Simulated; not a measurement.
# From LDA to G0W0: ZrTiO4 (P2_12_12)

How far does one-shot GW move the LDA gap of ZrTiO4 (P2_12_12)?

Calculated with an electronic-structure code; LDA, then G0W0 on it, plane waves, PAW.

## Step 1: The structure

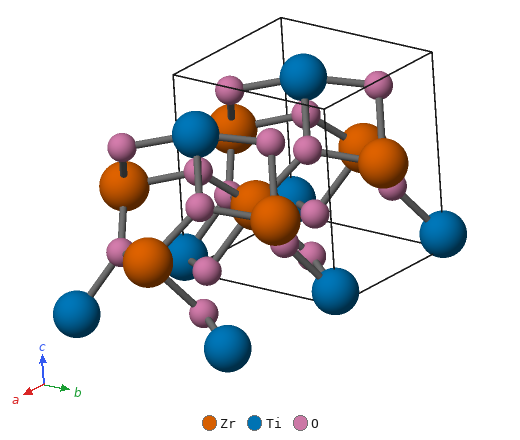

Start, viewed slightly off an axis; zirconium orange, titanium blue, oxygen pink. 2×1×1 cells are drawn. Some periodic images of atoms are drawn too.

Coordinates:

```cif
data_structure
_symmetry_space_group_name_H-M 'P2_12_12'
_symmetry_Int_Tables_number 18
_cell_length_a 4.7427
_cell_length_b 5.1038
_cell_length_c 5.6507
_cell_angle_alpha 90.000
_cell_angle_beta 90.000
_cell_angle_gamma 90.000
_cell_volume 136.78
loop_
_atom_site_label
_atom_site_type_symbol
_atom_site_symmetry_multiplicity
_atom_site_Wyckoff_symbol
_atom_site_fract_x
_atom_site_fract_y
_atom_site_fract_z
_atom_site_occupancy
Zr1 Zr 2 b 0.00000 0.50000 0.42203 1
Ti1 Ti 2 a 0.00000 0.00000 0.07107 1
O1 O 4 c 0.73671 0.17689 0.87517 1
O2 O 4 c 0.28320 0.33981 0.64871 1
```

The cell and positions are those that the Materials Project relaxed with its own functionals (PBE, PBE+U or r2SCAN), kept fixed. At the settings of the band run the largest force is still 0.14 eV/Å.

The logs state that the PAW files were generated under PBE.

## Step 2: Bands along the symmetry lines

Levels along a band path and on the mesh show where this functional puts the band edges.

This step: DFT, LDA, plane waves, PAW; PAW set soft_1.

The input, input.yaml:

```yaml
crystal:
  lattice:
    - [4.74274337, 0.0, 0.0]
    - [0.0, 5.10380047, 0.0]
    - [0.0, 0.0, 5.65073233]
  atoms:
    - { symbol: Zr, position: [0.0, 0.5, 0.42203222] }
    - { symbol: Zr, position: [0.5, 0.0, 0.57796778] }
    - { symbol: Ti, position: [0.0, 0.0, 0.07107427] }
    - { symbol: Ti, position: [0.5, 0.5, 0.92892573] }
    - { symbol: O, position: [0.73671485, 0.17688986, 0.87517424] }
    - { symbol: O, position: [0.76328515, 0.67688986, 0.12482576] }
    - { symbol: O, position: [0.23671485, 0.32311014, 0.12482576] }
    - { symbol: O, position: [0.26328515, 0.82311014, 0.87517424] }
    - { symbol: O, position: [0.28320287, 0.33981253, 0.64871139] }
    - { symbol: O, position: [0.21679713, 0.83981253, 0.35128861] }
    - { symbol: O, position: [0.78320287, 0.16018747, 0.35128861] }
    - { symbol: O, position: [0.71679713, 0.66018747, 0.64871139] }
kpoints:
  mp_grid: { grid: [6, 4, 4] }
  band_path:
    path:
      - [[0.0, 0.0, 0.0], [0.5, 0.0, 0.0], [0.5, 0.5, 0.0], [0.0, 0.5, 0.0], [0.0, 0.0, 0.0], [0.0, 0.0, 0.5], [0.5, 0.0, 0.5], [0.5, 0.5, 0.5], [0.0, 0.5, 0.5], [0.0, 0.0, 0.5]]
      - [[0.5, 0.0, 0.0], [0.5, 0.0, 0.5]]
      - [[0.0, 0.5, 0.0], [0.0, 0.5, 0.5]]
      - [[0.5, 0.5, 0.0], [0.5, 0.5, 0.5]]
    npoints: 10
hamiltonian:
  xc: lda
  pseudopotentials: { kind: paw, paw: { folder: soft_1 }, xc_functional: pbe }
scf:
  occupations: { method: fermi_dirac, width: 0.02 }
  n_extra_bands: 8
output:
  eigenvalues: true
  forces: true
  stress: true
  write_density: true
  write_potential: true
  elf: true
  volumetric_format: npy
```

Launch:

```
dft run input.yaml --threads 3 --pin off --max-ram 92160MiB --backend cuda --events-out ev --progress --plain --runs-dir out --devices 1 --max-vram 13GiB
```

Numbers of over 12 decimals in the logs are rounded to 6 here.

What it wrote:

```text
scf.n_extra_bands = 8 over 48 filled bands (N_el = 96.0): the run solves 56 bands
GPUs: using 1 of 1 available (devices: 1).
Engine: dft, x86_64-unknown-linux-gnu
Pseudopotentials: kind: paw
Pseudopotential: Zr, paw, valence charge 12, recommended cutoff 420 eV (normal), soft_1/Zr.paw
Pseudopotential: Ti, paw, valence charge 12, recommended cutoff 420 eV (normal), soft_1/Ti.paw
Pseudopotential: O, paw, valence charge 6, recommended cutoff 420 eV (normal), soft_1/O.paw
Functional definition: SPW92
  exchange = slater_x
  correlation = pw_c
device memory: the entry about to start is reckoned to put 3.3 GiB on a device that reports 33.7 GiB free (of which the cap on the GPU budget leaves the run 13.0 GiB)
GPU FFT provider: cuFFT
GPU libraries: cuBLAS 13.8.2, cuFFT 12.4.0, cuSOLVER 12.3.4
Crystal: 12 atoms, lattice volume = 136.782 Å³
Basis set: ecut = 420 eV, 2673 PW (Γ)
Bands: 56, of which v1, the nominal top of the filled ones, is band 48 counted from 1 (47 counted from 0)
Symmetry: 4 space group operations
Space group: P21212 (ITA 18), of the structure as read, at distance tolerance 5.2e-5 Å
k-points: 36 of 96 (time reversal used)
Non-local potential: Zr, projectors of the file, l = 0: 3, l = 1: 2, l = 2: 2, l = 3: 1
Non-local potential: Ti, projectors of the file, l = 0: 3, l = 1: 2, l = 2: 3, l = 3: 1
Non-local potential: O, projectors of the file, l = 0: 2, l = 1: 2, l = 2: 1
PAW form: soft (Blöchl's): semilocal exchange-correlation on the pseudo side does not see the compensation charge
PAW frozen core: Zr, regenerated for the run's functional, and the local potential with it (the file was generated under x = pbe(κ = 0.804, μ = 0.219515), c = pbe(β = 0.066725))
PAW frozen core: Ti, regenerated for the run's functional, and the local potential with it (the file was generated under x = pbe(κ = 0.804, μ = 0.219515), c = pbe(β = 0.066725))
PAW frozen core: O, regenerated for the run's functional, and the local potential with it (the file was generated under x = pbe(κ = 0.804, μ = 0.219515), c = pbe(β = 0.066725))
PAW one-centre angular grid: Zr, 590 points (default); XC on 64 Gauss nodes
PAW one-centre angular grid: Ti, 590 points (default); XC on 64 Gauss nodes
PAW one-centre angular grid: O, 110 points (default); XC on 64 Gauss nodes
Initial density: superposition of atomic densities (chi_scale 0.1, normalization cell, long waves kept (reshape's long-wave potential 0.06 eV rms))
Initial wavefunctions: pseudopotential atomic-orbital guess
GPU buffer pool allocated for 46080 grid points (all kernels)
GPU transforms: local potential and band sums: pruned to the plane-wave sphere, on 32×36×40
Functional: x = slater, c = lda
SCF iter   1: F=—  HF=-17517.800861 eV  |F-HF|=—  |Δ(HF+E_count)|=         —  Δρ=5.66e-2  dr2=4.52e0  ethr=3.10e-3  ⟨swp⟩=5.0  Hψ=6875  notcnv=0
preconditioner: auto → Resta (q_TF=auto, 2.572 Å⁻¹)  ε∞=5.5  [insulator: Δε(μ)=2.920 eV  Ē_g=12.986 eV  σ=0.020 eV  W_gap=1.00  n_scr=34 (ndim 8)  ℏωp=27.7 eV  f_vac=0.000  D(μ)=0.00/eV (n_scr^D=0)  ε∞_Penn≈5.5]
SCF iter   2: F=—  HF=-17517.191732 eV  |F-HF|=—  |Δ(HF+E_count)|=   6.09e-1  Δρ=3.11e-2  dr2=1.31e0  ethr=3.10e-3  ⟨swp⟩=3.0  Hψ=3892  notcnv=0  defer=83
SCF iter   3: F=—  HF=-17516.931371 eV  |F-HF|=—  |Δ(HF+E_count)|=   2.60e-1  Δρ=9.66e-3  dr2=1.43e-1  ethr=1.36e-3  ⟨swp⟩=2.9  Hψ=3078  notcnv=0  defer=83
SCF iter   4: F=—  HF=-17516.905180 eV  |F-HF|=—  |Δ(HF+E_count)|=   2.62e-2  Δρ=2.87e-3  dr2=1.13e-2  ethr=1.49e-4  ⟨swp⟩=2.0  Hψ=3211  notcnv=0  defer=83
SCF iter   5: F=—  HF=-17516.904403 eV  |F-HF|=—  |Δ(HF+E_count)|=   7.77e-4  Δρ=4.82e-4  dr2=4.66e-4  ethr=1.17e-5  ⟨swp⟩=2.3  Hψ=3141  notcnv=0  defer=81
SCF iter   6: F=—  HF=-17516.904505 eV  |F-HF|=—  |Δ(HF+E_count)|=   1.02e-4  Δρ=1.46e-4  dr2=3.30e-5  ethr=4.85e-7  ⟨swp⟩=2.0  Hψ=2994  notcnv=0  defer=81
SCF iter   7: F=—  HF=-17516.904799 eV  |F-HF|=—  |Δ(HF+E_count)|=   2.94e-4  Δρ=3.50e-5  dr2=1.60e-6  ethr=3.44e-8  ⟨swp⟩=2.1  Hψ=2974  notcnv=0  defer=81
SCF iter   8: F=—  HF=-17516.904799 eV  |F-HF|=—  |Δ(HF+E_count)|=   2.20e-7  Δρ=1.72e-5  dr2=3.17e-7  ethr=1.67e-9  ⟨swp⟩=2.0  Hψ=3085  notcnv=0  defer=81
SCF iter   9: F=-17516.904799 eV  HF=-17516.904799 eV  |F-HF|=5.70e-9  |Δ(HF+E_count)|=   4.35e-8  Δρ=4.07e-6  dr2=1.52e-8  ethr=1.04e-10  ⟨swp⟩=19.0  Hψ=23280  notcnv=0
SCF 1 converged in 9 iterations: F = -17516.904799 eV  dr2 = 1.52e-8
  greatest PAW one-centre occupation: 0.998 electrons in one spin orbital (limit 2), on the Ti atom at site 3 (counted from 0), in its partial waves of l = 0
device memory: the entry about to start is reckoned to put 2.8 GiB on a device that reports 33.6 GiB free (of which the cap on the GPU budget leaves the run 13.0 GiB)
NSCF: frozen V_eff on 124 k-points
SCF converged after 9 iterations
Free energy (F): -17516.904799 eV
Harris-Foulkes:  -17516.904799 eV  (|F-HF|=5.70e-9)
Internal energy: -17516.904799 eV  (E = F + TS)
E sigma→0 (E₀):  -17516.904799 eV
Fermi energy:    9.961992 eV
--- Per-component energies (eV) ---
  E_band       = -637.261411
  E_kinetic    = 2527.388240
  E_local      = -5803.990452  (includes V_loc(G=0)·N_el)
  E_nonlocal   = 707.943413
  E_hartree    = 2100.319631
  E_xc         = -1102.558822
  E_vxc        = -1381.667519  (∫ρ·V_xc dr)
  E_paw        = -8911.390309  (= ΣΔE_a)
  E_vpaw       = -887.582955  (= ΣTr[D̂ρ^β])
  E_aug_tail   = 0.006142  (compensation charges beyond the density's cutoff)
  E_ewald      = -7036.790716
  E_core_change = 2.168073  (= ΣΔE_core)
  E_smearing   = -0.000000  (= −TS)
  E_closure    = -0.000000  (closes the sum)
  Σ components = -17516.904799   (vs F -17516.904799, Δ=0.00e0)
--- Forces (eV/Å), atoms counted from 1 ---
  atom   1  Zr     0.00000000     0.00000000    -0.06270614
  atom   2  Zr     0.00000000    -0.00000000     0.06270614
  atom   3  Ti     0.00000000    -0.00000000    -0.04709805
  atom   4  Ti     0.00000000     0.00000000     0.04709805
  atom   5  O     -0.00367147    -0.03377637     0.13141596
  atom   6  O      0.00367147    -0.03377637    -0.13141596
  atom   7  O     -0.00367147     0.03377637    -0.13141596
  atom   8  O      0.00367147     0.03377637     0.13141596
  atom   9  O      0.06864907    -0.01607396    -0.04373438
  atom  10  O     -0.06864907    -0.01607396     0.04373438
  atom  11  O      0.06864907     0.01607396     0.04373438
  atom  12  O     -0.06864907     0.01607396    -0.04373438
  max |Σ_I F_I| component: 2.78e-17 eV/Å
--- Stress (GPa, compression-positive) ---
       -8.240323       0.000000       0.000000
        0.000000      -8.758145      -0.000000
        0.000000      -0.000000      -8.001160
  P = ⅓ Tr σ = -8.3332 GPa (-83.332 kbar)
--- Band table (eV; the first three rows and the last of 36) ---
  k-point 0: bands = [... 44 lower, 8.1685, 8.3061, 8.5737, 8.6254, 11.2992, 11.6147, 11.6785, 12.1845, ... 4 higher]
  k-point 1: bands = [... 44 lower, 7.9477, 8.1289, 8.5455, 8.5693, 11.3332, 11.6961, 11.7924, 12.2294, ... 4 higher]
  k-point 2: bands = [... 44 lower, 7.7154, 7.7757, 8.4794, 8.5725, 11.3753, 11.8186, 11.9630, 12.1298, ... 4 higher]
  k-point 35: bands = [... 44 lower, 7.8840, 7.8840, 7.9130, 7.9130, 11.7871, 11.7871, 11.8281, 11.8281, ... 4 higher]
```

It took 15 s on 1 × NVIDIA H100 80GB HBM3 (shared by 6 runs) with 3 threads of AMD EPYC 7R13 (Zen 3), shared host; peak memory 1.1 GiB.

The column dr2 measures how far the density is from self-consistency, as an energy; F and HF (Harris–Foulkes) agree once it is small.

Numbers from this step:

```yaml
pressure: -8.333 GPa
filled_bands: 48
gap: 2.674 eV
valence_top_at: Γ
conduction_bottom_at: Γ
least_direct_gap: 2.674 eV
```

Over mesh and path the gap is 2.674 eV, direct, at k = Γ. The pressure in this cell is -8 GPa; the cell is kept.

Electronic bands along the path, in eV, zero at the top of the highest nominally filled band:

```csv
point,band 45,band 46,band 47,band 48,band 49,band 50,band 51,band 52
Γ,-0.46,-0.32,-0.05,0.00,2.67,2.99,3.05,3.56
X,-0.35,-0.35,-0.22,-0.22,3.08,3.08,3.61,3.61
S,-0.36,-0.36,-0.34,-0.34,3.18,3.18,3.28,3.28
Y,-0.41,-0.41,-0.15,-0.15,2.77,2.77,3.61,3.61
Γ,-0.46,-0.32,-0.05,0.00,2.67,2.99,3.05,3.56
Z,-0.91,-0.85,-0.15,-0.05,2.75,3.19,3.34,3.50
U,-0.54,-0.54,-0.30,-0.30,2.97,2.97,3.36,3.36
R,-0.74,-0.74,-0.71,-0.71,3.16,3.16,3.20,3.20
T,-0.45,-0.45,-0.28,-0.28,2.90,2.90,3.58,3.58
Z,-0.91,-0.85,-0.15,-0.05,2.75,3.19,3.34,3.50
jump to X,-0.35,-0.35,-0.22,-0.22,3.08,3.08,3.61,3.61
U,-0.54,-0.54,-0.30,-0.30,2.97,2.97,3.36,3.36
jump to Y,-0.41,-0.41,-0.15,-0.15,2.77,2.77,3.61,3.61
T,-0.45,-0.45,-0.28,-0.28,2.90,2.90,3.58,3.58
jump to S,-0.36,-0.36,-0.34,-0.34,3.18,3.18,3.28,3.28
R,-0.74,-0.74,-0.71,-0.71,3.16,3.16,3.20,3.20
```

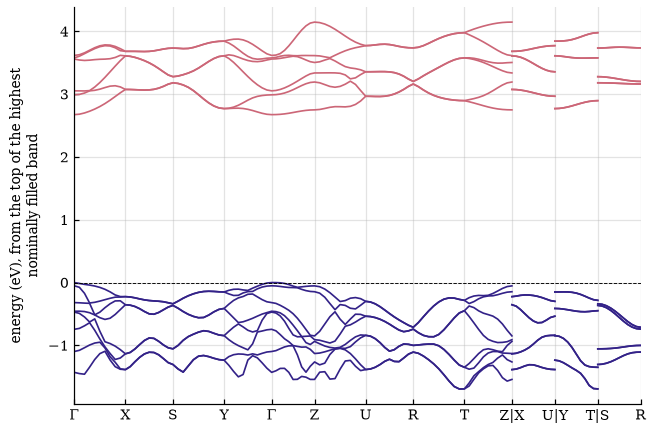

Electronic bands along the path; lines of filled and empty bands in two colours.

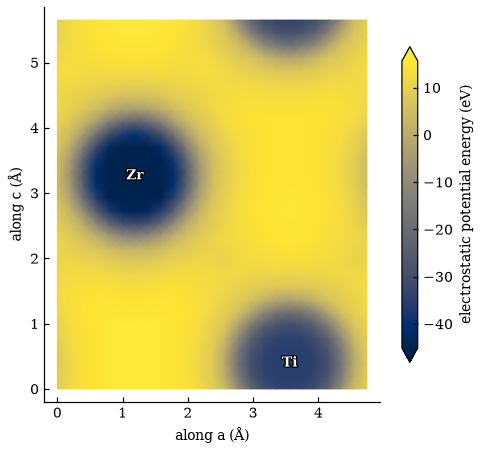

Electrostatic potential energy in the ac plane at fractional y = 0.000, with atoms of Zr and Ti within 0.2 Å of it. With pseudopotentials it is smooth inside the atoms' cores, unlike the true potential. The map starts off the cell's origin, so that atoms lie inside it.

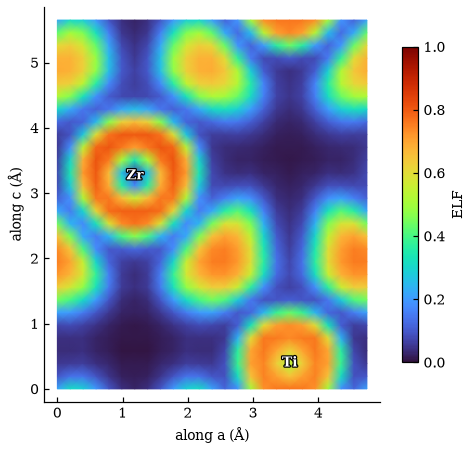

ELF in the ac plane at fractional y = 0.000, with atoms of Zr and Ti within 0.2 Å of it. It is the smooth field of the valence electrons, not physical close to the nuclei. The map starts off the cell's origin, so that atoms lie inside it.

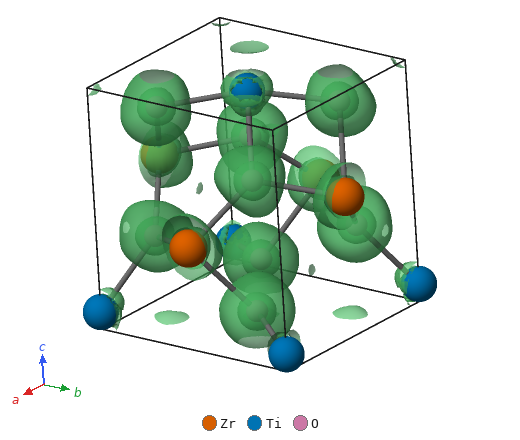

Surface of ELF = 0.75.

(Part 1 of 2 ends here.)

[Paths, hosts, dates, memory and timing lines, banners, echoed tables and standing remarks are left out of the program output.]

[Logs are printed without paths, hosts, clocks, repeated set-up lines and the standing remarks that a program may print on its own settings, such as how far it seeks lower states.]

[Runs of the session that timed out or met a known fault of the program may be left out.]

[Cells called generated may have been cut or substituted from an entry of the Crystallography Open Database or the Materials Project.]

[Hosts, paths, dates, database ids (printed as entryN), source tags and the programs' standing remarks are cut or masked in the printed files.]

[Where an RPA ε∞ is given, it is that of the G0W0 mesh and is not shown converged in it. Names of k-points follow the symmetry that the program found, which can be lower than the space group named. Band edges on a path are those of the sampled points; other points can move an edge, and change direct to indirect where valleys lie close.]

[Hybrid gaps are those of their k-mesh and are not shown converged in it.]
